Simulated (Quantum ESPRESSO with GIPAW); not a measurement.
## ScF3: NMR parameters from first principles

Wanted: NMR shieldings for each site of ScF3.

Calculated with Quantum ESPRESSO with GIPAW 8.0dev (patched build); DFT, PBEsol, plane-wave PAW (pslibrary 1.0.0 recipes), scalar-relativistic, GIPAW; a patched development version of the program.

**1. Starting point**

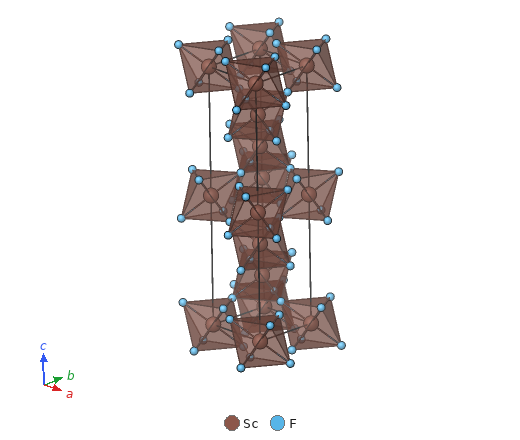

Start, viewed slightly off an axis; scandium brown, fluorine blue. This picture shows the conventional cell, with its axes. Some periodic images of atoms are drawn too.

The cell is an entry of the Crystallography Open Database; it need not be the form that is stable at ambient conditions.

This structure had its atoms relaxed beforehand (DFT, PBEsol, plane-wave PAW (pslibrary 1.0.0 recipes), Quantum ESPRESSO with GIPAW), starting from the database entry, since shieldings follow bond lengths closely.

**2. Self-consistent run**

First the ground state. The response equations take the occupied wavefunctions as exact, so conv_thr is set much tighter than for an energy. No empty states are asked for: the response is solved without them. The mesh has a spacing of 0.49 Å⁻¹ at most. The PAW files were made with ld1.x from the pslibrary 1.0.0 recipes, with GIPAW reconstruction switched on (the recipe of F slightly mended, as the packaged one fails to give a sound file).

scf.in

```
&control
  calculation = 'scf'
  prefix = 'x'
  outdir = './tmp/'
  pseudo_dir = './'
/
&system
  ibrav = 0
  nat = 8
  ntyp = 2
  ecutwfc = 60
  ecutrho = 410
  nbnd = 32
/
&electrons
  conv_thr = 1.0d-10
  mixing_beta = 0.7
  electron_maxstep = 100
/
ATOMIC_SPECIES
  Sc 44.956 Sc.pbesol-spn-kjpaw_psl.1.0.0-gipaw.UPF
  F 18.998 F.pbesol-n-kjpaw_psl.1.0.0-gipaw.UPF
CELL_PARAMETERS angstrom
  2.62222037 1.51393964 4.70307000
  -2.62222037 1.51393964 4.70307000
  0.00000000 -3.02787928 4.70307000
ATOMIC_POSITIONS crystal
  Sc 0.00000000 0.00000000 -0.00000000
  Sc 0.50000000 0.50000000 0.50000000
  F 0.25000000 0.86285880 0.63714120
  F 0.86285880 0.63714120 0.25000000
  F 0.63714120 0.25000000 0.86285880
  F 0.75000000 0.13714120 0.36285880
  F 0.13714120 0.36285880 0.75000000
  F 0.36285880 0.75000000 0.13714120
K_POINTS automatic
  3 3 3 0 0 0
```

Run with:

```console
> mpirun -np 4 pw.x -nk 4 -in scf.in > scf.out
```

The program printed:

```text
using ibrav=0 with symmetry is DISCOURAGED, use correct ibrav instead

     bravais-lattice index     =            0
     lattice parameter (alat)  =      10.5701  a.u.
     unit-cell volume          =     755.9743 (a.u.)^3
     number of atoms/cell      =            8
     number of atomic types    =            2
     number of electrons       =        64.00
     number of Kohn-Sham states=           32
     kinetic-energy cutoff     =      60.0000  Ry
     charge density cutoff     =     410.0000  Ry
     scf convergence threshold =      1.0E-10
     mixing beta               =       0.7000
     number of iterations used =            8  plain     mixing
     Exchange-correlation= SLA-PW-PSX-PSC
                           (   1   4  10   8   0   0   0)
[...]
Sc               11.00    44.95600     Sc( 1.00)
     F                 7.00    18.99800     F ( 1.00)

     12 Sym. Ops., with inversion, found ( 6 have fractional translation)
[...]
number of k points=     6
[...]
Dense  grid:   105999 G-vectors     FFT dimensions: (  72,  72,  72)

     Smooth grid:    47497 G-vectors     FFT dimensions: (  54,  54,  54)

     Check: negative core charge=   -0.000008

     Initial potential from superposition of free atoms

     starting charge      63.9952, renormalised to      64.0000
     Starting wfcs are   44 randomized atomic wfcs

     Self-consistent Calculation

     iteration #  1     ecut=    60.00 Ry     beta= 0.70
     Davidson diagonalization with overlap
     ethr =  1.00E-02,  avg # of iterations =  1.0

     total energy              =    -663.60102908 Ry
     estimated scf accuracy    <       1.17219553 Ry

     iteration #  2     ecut=    60.00 Ry     beta= 0.70
     Davidson diagonalization with overlap
     ethr =  1.83E-03,  avg # of iterations =  7.0

     total energy              =    -663.97007460 Ry
     estimated scf accuracy    <       1.35364988 Ry

     iteration #  3     ecut=    60.00 Ry     beta= 0.70
     Davidson diagonalization with overlap
     ethr =  1.83E-03,  avg # of iterations =  2.0

     total energy              =    -664.10600987 Ry
     estimated scf accuracy    <       0.11283736 Ry

[...]
total energy              =    -664.24040458 Ry
[...]
iteration # 26     ecut=    60.00 Ry     beta= 0.70
     Davidson diagonalization with overlap
     ethr =  1.00E-11,  avg # of iterations =  2.0

     total energy              =    -664.24040457 Ry
     estimated scf accuracy    <       0.00000001 Ry

     iteration # 27     ecut=    60.00 Ry     beta= 0.70
     Davidson diagonalization with overlap
     ethr =  1.00E-11,  avg # of iterations =  6.2

     End of self-consistent calculation
     [one-electron energies left out]

!    total energy              =    -664.24040458 Ry
     total all-electron energy =     -4249.855778 Ry
     estimated scf accuracy    <          4.8E-11 Ry

     The total energy is the sum of the following terms:
     one-electron contribution =    -261.80336714 Ry
     hartree contribution      =     161.09123888 Ry
     xc contribution           =     -91.48289409 Ry
     ewald contribution        =    -290.53585678 Ry
     one-center paw contrib.   =    -181.50952545 Ry

     convergence has been achieved in  27 iterations
[...]
JOB DONE.
```

It took 45 s on 4 MPI ranks of Arm Neoverse V2, shared host; peak memory 0.81 GiB.

It converged in 27 cycles to an estimated accuracy of 5e-11 Ry, on 6 irreducible k-points.

**3. Magnetic response**

The job finds the current that a weak uniform field induces (applied as a long wave, q_gipaw) and the field that this current makes at each nucleus. On atoms with p or d valence electrons much of the paramagnetic part arises close to the nucleus, where the PAW partial waves rebuild the true states. pawproj makes the reconstruction use the PAW data sets' own projectors.

nmr.in

```
&inputgipaw
  job = 'nmr'
  prefix = 'x'
  tmp_dir = './tmp/'
  restart_mode = 'from_scratch'
  verbosity = 'low'
  q_gipaw = 0.01
  spline_ps = .true.
  conv_threshold = 1.0d-11
  use_nmr_macroscopic_shape = .false.
  pawproj(1) = .true.
  pawproj(2) = .true.
/
```

Run with:

```console
> mpirun -np 4 gipaw.x -in nmr.in > nmr.out
```

The program printed:

```text
[banner, memory and clock lines left out]
[a note of our patched build left out]

     Parallelizing q-star over 1 images

     IMPORTANT: XC functional enforced from input :
     Exchange-correlation= PBESOL
                           (   1   4  10   8   0   0   0)
     Any further DFT definition will be discarded
     Please, verify this is what you really want

     Check: negative core charge=   -0.000008
[...]
WARNING: some symmetry operations do not permute x, y and z, so the susceptibility and the shape term are
     wrong: all shieldings move alike (in wurtzite BN nosym gave 13 and 6 ppm more at 3 and 6 points an axis).
     Run pw.x with nosym, and raise the mesh until the susceptibility stays

     alpha_pv=     90.8953 eV

     spline_ps is .false., expect some extrapolation errors

     q-space interpolation up to    72.00 Rydberg

     GIPAW job: nmr
     NMR macroscopic correction: no
[...]
Computing the magnetic susceptibility     isolve=0    ethr=  0.1000E-10
     Starting from scratch
     k-point #    1 of     6      pool #  1    cpu time:       0.9
[...]
End of magnetic susceptibility calculation

     f-sum rule (1st term):
           -57.1996          0.0000         -0.0000
             0.0000        -57.1996         -0.0000
            -0.0000          0.0000        -57.1904

     f-sum rule (2nd term):
            -2.8834          0.0000          0.0000
            -0.0000         -2.8834         -0.0000
             0.0000          0.0000         -2.8937

     f-sum rule (should be   -60.0606):
           -60.0830          0.0000         -0.0000
             0.0000        -60.0830         -0.0000
            -0.0000          0.0000        -60.0842

[... susceptibilities left out ...]
     Contributions to the NMR chemical shifts: -------------------------------

     Macroscopic shape contribution in ppm:                    0.00
             0.0000          0.0000          0.0000
             0.0000          0.0000          0.0000
             0.0000          0.0000          0.0000

     Core contribution in ppm:

     Atom  1  Sc  pos: (  0.000000  0.000000  0.000000)  core sigma:        1336.06
     Atom  2  Sc  pos: (  0.000000  0.000000  1.261221)  core sigma:        1336.06
     Atom  3  F   pos: ( -0.287308 -0.043691  1.471425)  core sigma:         305.83
     Atom  4  F   pos: (  0.105816  0.270662  1.471425)  core sigma:         305.83
     Atom  5  F   pos: (  0.181492 -0.226971  1.471425)  core sigma:         305.83
     Atom  6  F   pos: (  0.287308  0.043691  1.051018)  core sigma:         305.83
     Atom  7  F   pos: ( -0.105816 -0.270662  1.051018)  core sigma:         305.83
     Atom  8  F   pos: ( -0.181492  0.226971  1.051018)  core sigma:         305.83

     Bare contribution in ppm:

     Atom  1  Sc  pos: (  0.000000  0.000000  0.000000)  bare sigma:          23.58
[...]
Atom  2  Sc  pos: (  0.000000  0.000000  1.261221)  bare sigma:          23.58
[...]
Atom  3  F   pos: ( -0.287308 -0.043691  1.471425)  bare sigma:          50.15
[...]
Atom  4  F   pos: (  0.105816  0.270662  1.471425)  bare sigma:          50.15
[...]
Atom  5  F   pos: (  0.181492 -0.226971  1.471425)  bare sigma:          50.15
[...]
Atom  6  F   pos: (  0.287308  0.043691  1.051018)  bare sigma:          50.15
[...]
Atom  7  F   pos: ( -0.105816 -0.270662  1.051018)  bare sigma:          50.15
[...]
Atom  8  F   pos: ( -0.181492  0.226971  1.051018)  bare sigma:          50.15
[...]
Diamagnetic contribution in ppm:

     Atom  1  Sc  pos: (  0.000000  0.000000  0.000000)  dia sigma:          -9.58
[...]
Atom  2  Sc  pos: (  0.000000  0.000000  1.261221)  dia sigma:          -9.58
[...]
Atom  3  F   pos: ( -0.287308 -0.043691  1.471425)  dia sigma:          43.27
[...]
Atom  4  F   pos: (  0.105816  0.270662  1.471425)  dia sigma:          43.27
[...]
Atom  5  F   pos: (  0.181492 -0.226971  1.471425)  dia sigma:          43.27
[...]
Atom  6  F   pos: (  0.287308  0.043691  1.051018)  dia sigma:          43.27
[...]
Atom  7  F   pos: ( -0.105816 -0.270662  1.051018)  dia sigma:          43.27
[...]
Atom  8  F   pos: ( -0.181492  0.226971  1.051018)  dia sigma:          43.27
[...]
Paramagnetic contribution in ppm:

     Atom  1  Sc  pos: (  0.000000  0.000000  0.000000)  para sigma:        -141.91
[...]
Atom  2  Sc  pos: (  0.000000  0.000000  1.261221)  para sigma:        -141.91
[...]
Atom  3  F   pos: ( -0.287308 -0.043691  1.471425)  para sigma:          -4.64
[...]
Atom  4  F   pos: (  0.105816  0.270662  1.471425)  para sigma:          -4.64
[...]
Atom  5  F   pos: (  0.181492 -0.226971  1.471425)  para sigma:          -4.64
[...]
Atom  6  F   pos: (  0.287308  0.043691  1.051018)  para sigma:          -4.64
[...]
Atom  7  F   pos: ( -0.105816 -0.270662  1.051018)  para sigma:          -4.64
[...]
Atom  8  F   pos: ( -0.181492  0.226971  1.051018)  para sigma:          -4.64
[...]
Paramagnetic US occ-occ contribution in ppm:

     Atom  1  Sc  pos: (  0.000000  0.000000  0.000000)  para_oo sigma:          -7.62
[...]
Atom  2  Sc  pos: (  0.000000  0.000000  1.261221)  para_oo sigma:          -7.62
[...]
Atom  3  F   pos: ( -0.287308 -0.043691  1.471425)  para_oo sigma:           4.64
[...]
Atom  4  F   pos: (  0.105816  0.270662  1.471425)  para_oo sigma:           4.64
[...]
Atom  5  F   pos: (  0.181492 -0.226971  1.471425)  para_oo sigma:           4.64
[...]
Atom  6  F   pos: (  0.287308  0.043691  1.051018)  para_oo sigma:           4.64
[...]
Atom  7  F   pos: ( -0.105816 -0.270662  1.051018)  para_oo sigma:           4.64
[...]
Atom  8  F   pos: ( -0.181492  0.226971  1.051018)  para_oo sigma:           4.64
[...]
Paramagnetic US L_R Q_R contribution in ppm:

     Atom  1  Sc  pos: (  0.000000  0.000000  0.000000)  para_lq sigma:        -380.65
[...]
Atom  2  Sc  pos: (  0.000000  0.000000  1.261221)  para_lq sigma:        -380.65
[...]
Atom  3  F   pos: ( -0.287308 -0.043691  1.471425)  para_lq sigma:        -323.59
[...]
Atom  4  F   pos: (  0.105816  0.270662  1.471425)  para_lq sigma:        -323.59
[...]
Atom  5  F   pos: (  0.181492 -0.226971  1.471425)  para_lq sigma:        -323.59
[...]
Atom  6  F   pos: (  0.287308  0.043691  1.051018)  para_lq sigma:        -323.59
[...]
Atom  7  F   pos: ( -0.105816 -0.270662  1.051018)  para_lq sigma:        -323.59
[...]
Atom  8  F   pos: ( -0.181492  0.226971  1.051018)  para_lq sigma:        -323.59
[...]
Total NMR chemical shifts in ppm: ---------------------------------------
     (adopting the Simpson convention for anisotropy and asymmetry)-----------

     Atom  1  Sc  pos: (  0.000000  0.000000  0.000000)  Total sigma:         819.89
           813.7590         13.5322          0.0000
           -13.5322        813.7590         -0.0000
             0.0000         -0.0000        832.1445

     Sc      1    anisotropy:     18.39    eta:    0.0000
[...]
Atom  2  Sc  pos: (  0.000000  0.000000  1.261221)  Total sigma:         819.89
[... its tensor is left out ...]
     Atom  3  F   pos: ( -0.287308 -0.043691  1.471425)  Total sigma:          75.64
           128.3025         95.4660       -168.3863
            95.4660         18.0678        -97.2179
          -169.2104        -97.6937         80.5618

     F       3    anisotropy:    386.89    eta:    0.1262
[...]
Atom  4  F   pos: (  0.105816  0.270662  1.471425)  Total sigma:          75.64
[... its tensor is left out ...]
     Atom  5  F   pos: (  0.181492 -0.226971  1.471425)  Total sigma:          75.64
[... its tensor is left out ...]
     Atom  6  F   pos: (  0.287308  0.043691  1.051018)  Total sigma:          75.64
[... its tensor is left out ...]
     Atom  7  F   pos: ( -0.105816 -0.270662  1.051018)  Total sigma:          75.64
[... its tensor is left out ...]
     Atom  8  F   pos: ( -0.181492  0.226971  1.051018)  Total sigma:          75.64
[... its tensor is left out ...]
```

The job ended after 4.1 min (4 MPI ranks; peak memory 0.56 GiB; 16 min of CPU time).

The f-sum rule is met to 0.024 of 60.1 (0.04 %). Converged shieldings require that this miss be small, but a small miss does not prove them. gipaw.x warns that with these symmetry operations the susceptibility and the shape term are unreliable; the other terms are not touched.

From the symmetric part of each tensor, with principal values σ11 ≤ σ22 ≤ σ33: σ_iso is their mean, the span is σ33 − σ11 and the skew 3(σ_iso − σ22)/span. (gipaw.x prints an anisotropy in another convention.)

| site | atom no. | atoms in cell | σ_iso (ppm) | span (ppm) | skew |
| --- | --- | --- | --- | --- | --- |
| Sc | 1 | 2 | 820 | 18 | 1.00 |
| F | 3 | 6 | 75.6 | 403.2 | 0.84 |

The macroscopic shape term is switched off. For a spherical sample the valence susceptibility of this run would add about 5 ppm to every site, a rough estimate, since the susceptibility converges slowly and lacks part of the PAW terms, above all in hexagonal and trigonal cells. Differences within the crystal don't depend on it, but shieldings of different compounds can't be compared to better than a few ppm without it.

An axis of order three or more runs through Sc, so two principal values coincide and the skew is ±1. In this run the largest span is that of F (site symmetry 2), with principal values -69.6, -37.0 and 333.6 ppm.

45Sc also has a quadrupolar coupling here. It is not given: on PAW files the efg job of this gipaw.x leaves out the augmentation charge of neighbouring atoms and can miss by tens of per cent.

**4. Sites, surroundings and shifts**

Covalently bonded atoms count as neighbours within 1.18 times the sum of their radii. Otherwise a cation's neighbours lie within 1.2 times its shortest bond (1.3 for large cations, each anion's radius taken off where they differ), and an anion's are the cations that count it.

| site | atom no. | atoms in cell | surroundings | bonds (Å) | σ_iso (ppm) |
| --- | --- | --- | --- | --- | --- |
| Sc | 1 | 2 | ScF6 | 2.006 | 820 |
| F | 3 | 6 | bound to Sc2 | 2.006 | 75.6 |

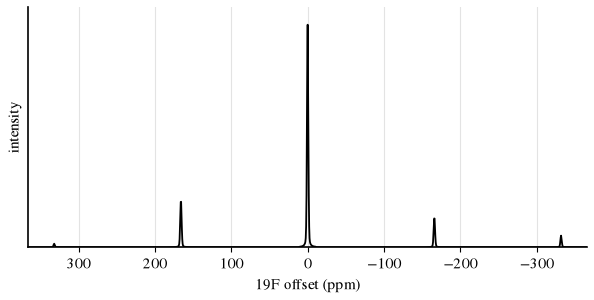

Simulated spectrum: 19F MAS at 62.5 kHz, 9.4 T (376.7 MHz), lines broadened by 2 ppm; the axis counts ppm from the isotropic position of F, as −Δσ; rigid lattice, with dipolar and J couplings left out. Lines over 1.5 % of the strongest (ppm: area): 331.8: 0.02, 165.9: 0.22, 0.0: 1.00, -165.9: 0.14, -331.8: 0.05. Spinning sidebands lie 165.9 ppm apart.

**5. Other settings and structures**

Each row names what was changed: another mesh tests the sampling of the zone; GIPAW's default projectors test the reconstruction.

Changes of σ_iso (ppm) against the run above (PBEsol, cutoffs 60 and 410 Ry, mesh 3×3×3, 19 min). Times are CPU times of pw.x and gipaw.x together, on 4 MPI ranks of Arm Neoverse V2, shared host; on a shared host they are rough. A run is marked as doubtful where the f-sum miss passes 0.015 electrons, or that much for each three atoms in larger cells (with Tl, Pb, Hg, Bi or Sn a third of that, or a mesh spacing over 0.26 Å⁻¹), or where the susceptibility is unphysically large.

| run | CPU time | f-sum miss | Sc | F |
| --- | --- | --- | --- | --- |
| mesh 4×4×4 | 41 min | 0.021 | -0.1 | +0.0 |
| mesh 2×2×2 (marked) | 12 min | 0.10 | +4.1 | -0.9 |
| GIPAW's own projectors | 20 min | 0.024 | +11.2 | -1.0 |

The largest move is +11.2 ppm, on Sc, from GIPAW's own projectors.

**6. Results**

```
19F shielding without shape term  : 75.6 ppm
45Sc shielding without shape term : 820 ppm
```

**Reading.** 19F has one site (bound to Sc2), with isotropic shielding 75.6 ppm (shape term left out). A shift needs a reference, δ = σ_ref − σ, fixed on measured compounds; for 19F of this kind at this level too few were at hand, or they scattered too widely about a line, so none is given. Going to mesh 4×4×4 changes no isotropic shielding by more than 0.058 ppm, so the main run is converged in that respect. A higher cutoff was not carried through on these files. Semilocal functionals place the empty 3d states of Sc too low, which is known to deshield neighbouring F too much. This build of gipaw.x prints that it is not audited and that its numbers are no references by themselves. It also reports spline_ps as false although the input sets it; why was not traced.

[Banner, clock, file and message-heading lines were taken out of the pw.x and gipaw.x logs.]

[Logs are printed without paths, hosts, clocks, repeated set-up lines and the standing remarks that a program may print on its own settings, such as how far it seeks lower states.]

[Hosts, paths, dates, database ids (printed as entryN), source tags and the programs' standing remarks are cut or masked in the printed files.]

[Where no reference line passes its bar on scatter, no shift is given, so a measured shift of this compound may stand uncompared.]
